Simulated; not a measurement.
**BeMe(OH) (CH₄BeO): single points with varied inputs**

Aim: run BeMe(OH) (CH₄BeO) under a spread of inputs, and see what each costs and gives.

The runs use an electronic-structure code, Gaussian basis; the settings change from run to run.

### 1 The geometry

The geometry comes from an earlier relaxation with PBE-D4 in a triple-zeta def2 set; it is a stationary point, not always the lowest conformer.

7 atoms, charge 0, spin multiplicity 1.

Atoms are counted from 1 here; the program's logs count them from 0.

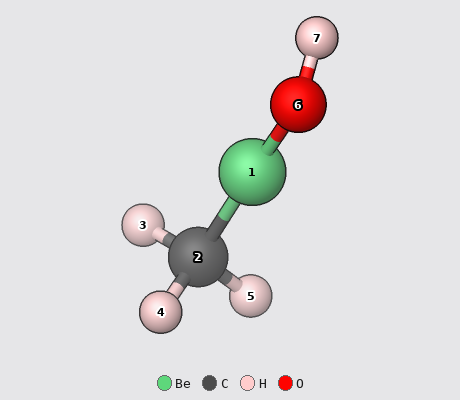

The geometry (beryllium green, carbon dark grey, hydrogen pink, oxygen red); atoms are numbered from 1 in the order of the file.

### 2 wB97X-V/6-31G*

This run has atoms shaken by 0.03 Å.

Contents of in.yaml:

```yaml
crystal:
  periodic: [false, false, false]
  atoms:
    - {symbol: Be, position_ang: [-0.029036, -0.179929, -0.647260]}
    - {symbol: C, position_ang: [-0.050389, 0.045748, 1.069151]}
    - {symbol: H, position_ang: [0.971567, 0.098965, 1.424238]}
    - {symbol: H, position_ang: [-0.619836, -0.682283, 1.579690]}
    - {symbol: H, position_ang: [-0.493928, 1.045275, 1.409652]}
    - {symbol: O, position_ang: [-0.187794, -0.342866, -2.056663]}
    - {symbol: H, position_ang: [0.442541, -0.070597, -2.735951]}
basis:
  gaussian: {orbitals: "6-31G*"}
hamiltonian: {xc: {name: wB97X-V}}
output: {forces: true}
```

Command:

```sh
$ dft run in.yaml --threads 4 --pin off --events-out ev --progress --plain --max-ram 3916MiB
```

The log of the run:

```text
Functional definition: wB97X-V
  name "wB97X-V"
  cite "Mardirossian & Head-Gordon, Phys. Chem. Chem. Phys. 16, 9904 (2014) doi:10.1039/C3CP54374A"
  cite "Becke, J. Chem. Phys. 107, 8554 (1997) doi:10.1063/1.475007"
  cite "Vydrov & Van Voorhis, J. Chem. Phys. 133, 244103 (2010) doi:10.1063/1.3521275"
  parameter omega = 0.3/bohr
  parameter cx = 0.167
  parameter cx1 = 0.603
  parameter cx2 = 1.194
  parameter css0 = 0.556
  parameter css1 = -0.257
  parameter cos0 = 1.219
  parameter cos1 = -1.850
  parameter b = 6.0
  parameter c = 0.01
  exchange = spin_sum(e_x_unif_sr(omega)*poly(b97_u_x, 1 - cx, cx1, cx2)) + cx*exact_x_sr(omega) + exact_x_lr(omega)
  correlation = spin_sum(e_c_pw_same_spin*poly(b97_u_same, css0, css1))
      + integral(e_c_pw_opposite_spin*poly(b97_u_opposite, cos0, cos1)) + vv10(b, c)
534 factors; integrals over basis functions are off by at most 9.5e-4 eV
158 factors; integrals over basis functions are off by at most 2.6e-5 eV
mean field evaluation 1: about -3546.0022 eV, gradient 5.0e1 eV
mean field evaluation 2: about -3546.0331 eV, gradient 5.3e1 eV
mean field evaluation 4: about -3550.7804 eV, gradient 1.5e0 eV
mean field evaluation 8: about -3550.7827 eV, gradient 9.4e-3 eV
mean field -3550.78266205 eV, -130.4888560233 hartree, gradient 1.6e-5 eV, S^2 0.000000; 0 other end points of the search recorded, 0 dependent functions left out
the calculation of the forces begins
reference -3550.78266069 eV, -130.4888559736 hartree; 11, 11 occupied and 42, 42 virtual orbitals, 534 factors
Total energy: -3550.78266069 eV, -130.4888559736 hartree
Atom 0 at    -0.029036    -0.179929    -0.647260 Å, force    -0.438879     0.220588     0.521648 eV/Å
Atom 1 at    -0.050389     0.045748     1.069151 Å, force    -0.101604     2.512924    -1.071345 eV/Å
Atom 2 at     0.971567     0.098965     1.424238 Å, force     0.465641    -0.379883     0.432996 eV/Å
Atom 3 at    -0.619836    -0.682283     1.579690 Å, force    -0.492973    -1.273898     0.815165 eV/Å
Atom 4 at    -0.493928     1.045275     1.409652 Å, force     0.392185    -1.059429    -0.728403 eV/Å
Atom 5 at    -0.187794    -0.342866    -2.056663 Å, force     0.418389     0.097438    -0.141409 eV/Å
Atom 6 at     0.442541    -0.070597    -2.735951 Å, force    -0.242760    -0.117739     0.171348 eV/Å
Dipole moment:     0.295895     0.095080    -0.124813 e Å
```

Run time: 2 s. Hardware: 4 threads of Arm Neoverse N1, shared host.

Largest force 2.734 eV/Å, dipole 1.61 D.

### 3 PBE0/def2-TZVP

Options: D4 dispersion.

Contents of in.yaml:

```yaml
crystal:
  periodic: [false, false, false]
  atoms:
    - {symbol: Be, position_ang: [-0.059280, -0.118569, -0.628441]}
    - {symbol: C, position_ang: [-0.065801, 0.104728, 1.047021]}
    - {symbol: H, position_ang: [0.951013, 0.091706, 1.469780]}
    - {symbol: H, position_ang: [-0.633851, -0.690437, 1.556401]}
    - {symbol: H, position_ang: [-0.524331, 1.063745, 1.335007]}
    - {symbol: O, position_ang: [-0.128831, -0.355176, -2.033204]}
    - {symbol: H, position_ang: [0.461081, -0.095986, -2.746564]}
basis:
  gaussian: {orbitals: def2-TZVP}
hamiltonian: {xc: {name: PBE0}, dispersion: d4}
output: {forces: true}
```

Same command.

The log of the run:

```text
Functional definition: PBE0
  name "PBE0"
  cite "Adamo & Barone, J. Chem. Phys. 110, 6158 (1999) doi:10.1063/1.478522"
  cite "Perdew, Burke & Ernzerhof, Phys. Rev. Lett. 77, 3865 (1996) doi:10.1103/PhysRevLett.77.3865"
  parent pbe
  parameter a = 0.25
  parameter kappa = 0.804
  parameter beta = 0.06672455060314922
  exchange = (1 - a)*pbe_x(kappa = kappa, mu = beta*pi^2/3) + a*exact_x
  correlation = pbe_c(beta = beta)
648 factors; their error is unknown
mean field evaluation 1: about -3539.2830 eV, gradient 7.4e1 eV
mean field evaluation 2: about -3526.1074 eV, gradient 1.1e2 eV
mean field evaluation 4: about -3549.3240 eV, gradient 4.9e0 eV
mean field evaluation 8: about -3549.3790 eV, gradient 3.0e-2 eV
mean field -3549.37899643 eV, -130.4372722631 hartree, gradient 3.8e-5 eV, S^2 0.000000; 0 other end points of the search recorded, 0 dependent functions left out
the calculation of the forces begins
reference -3549.37902962 eV, -130.4372734830 hartree; 11, 11 occupied and 94, 94 virtual orbitals, 648 factors
Total energy: -3549.43429817 eV, -130.4393045649 hartree
Atom 0 at    -0.059280    -0.118569    -0.628441 Å, force    -0.024467    -0.044370    -0.211134 eV/Å
Atom 1 at    -0.065801     0.104728     1.047021 Å, force    -0.002057     0.022336     0.177491 eV/Å
Atom 2 at     0.951013     0.091706     1.469780 Å, force    -0.202553     0.003762    -0.086282 eV/Å
Atom 3 at    -0.633851    -0.690437     1.556401 Å, force     0.118868     0.167825    -0.113596 eV/Å
Atom 4 at    -0.524331     1.063745     1.335007 Å, force     0.095627    -0.199795    -0.063437 eV/Å
Atom 5 at    -0.128831    -0.355176    -2.033204 Å, force     0.343170     0.191334    -0.121988 eV/Å
Atom 6 at     0.461081    -0.095986    -2.746564 Å, force    -0.328586    -0.141092     0.418946 eV/Å
Dipole moment:     0.219227     0.119487    -0.095889 e Å
```

It took 0.95 s on 4 threads of Arm Neoverse N1, shared host.

Largest force 0.551 eV/Å, dipole 1.28 D.

### 4 PBE0/aug-cc-pVDZ

Options: atoms shaken by 0.03 Å, D3(BJ) dispersion, the search for lower states set to off.

Contents of in.yaml:

```yaml
crystal:
  periodic: [false, false, false]
  atoms:
    - {symbol: Be, position_ang: [-0.087555, -0.121483, -0.634563]}
    - {symbol: C, position_ang: [-0.089223, 0.070870, 1.058363]}
    - {symbol: H, position_ang: [0.938844, 0.053450, 1.501124]}
    - {symbol: H, position_ang: [-0.627636, -0.699311, 1.581854]}
    - {symbol: H, position_ang: [-0.577070, 1.058033, 1.352141]}
    - {symbol: O, position_ang: [-0.105938, -0.352367, -2.062273]}
    - {symbol: H, position_ang: [0.485486, -0.108435, -2.766830]}
basis:
  gaussian: {orbitals: aug-cc-pVDZ}
hamiltonian: {xc: {name: PBE0}, dispersion: d3bj}
scf: {lower_state_search: off}
```

The command is unchanged.

The log of the run:

```text
Functional definition: PBE0
  name "PBE0"
  cite "Adamo & Barone, J. Chem. Phys. 110, 6158 (1999) doi:10.1063/1.478522"
  cite "Perdew, Burke & Ernzerhof, Phys. Rev. Lett. 77, 3865 (1996) doi:10.1103/PhysRevLett.77.3865"
  parent pbe
  parameter a = 0.25
  parameter kappa = 0.804
  parameter beta = 0.06672455060314922
  exchange = (1 - a)*pbe_x(kappa = kappa, mu = beta*pi^2/3) + a*exact_x
  correlation = pbe_c(beta = beta)
these checks for a lower state are left out or cut short: stability, starts, cluster_reference, orbital_swaps, neighbouring_geometries, increment
849 factors; their error is unknown
mean field evaluation 1: about -3537.7989 eV, gradient 7.3e1 eV
mean field evaluation 2: about -3523.3139 eV, gradient 1.1e2 eV
mean field evaluation 4: about -3548.4109 eV, gradient 4.8e0 eV
mean field evaluation 8: about -3548.4661 eV, gradient 2.9e-2 eV
mean field -3548.46613505 eV, -130.4037252262 hartree, gradient 2.4e-6 eV, S^2 0.000000; 0 other end points of the search recorded, 0 dependent functions left out
reference -3548.46618758 eV, -130.4037271568 hartree; 11, 11 occupied and 94, 94 virtual orbitals, 849 factors
Total energy: -3548.53179104 eV, -130.4061380396 hartree
Checks for a lower state left out: stability, starts, cluster_reference, orbital_swaps, neighbouring_geometries, increment
```

Wall time 0.65 s (4 threads of Arm Neoverse N1, shared host).

### 5 All runs side by side

```
           level  charge  multiplicity  geometry  functions  energy (eV)    time
  wB97X-V/6-31G*       0             1    shaken         53    -3550.783     2 s
  PBE0/def2-TZVP       0             1   relaxed        105    -3549.434  0.95 s
PBE0/aug-cc-pVDZ       0             1    shaken        105    -3548.532  0.65 s
```

### 6 What came out

```
quantity                     value
    runs                         3
quickest  PBE0/aug-cc-pVDZ, 0.65 s
 slowest       wB97X-V/6-31G*, 2 s
```

In words: The runs differ in state or geometry as well as level, so their energies can't be set against each other. Run time spans a factor of 3, from PBE0/aug-cc-pVDZ to wB97X-V/6-31G*. The jobs differ in tasks and options as well as level. At the PBE-D4/def2-TZVP geometry and in the same state, runs without warnings or point charges leave forces up to 0.55 eV/Å (PBE0/def2-TZVP), against 2.7 eV/Å where the atoms were moved.
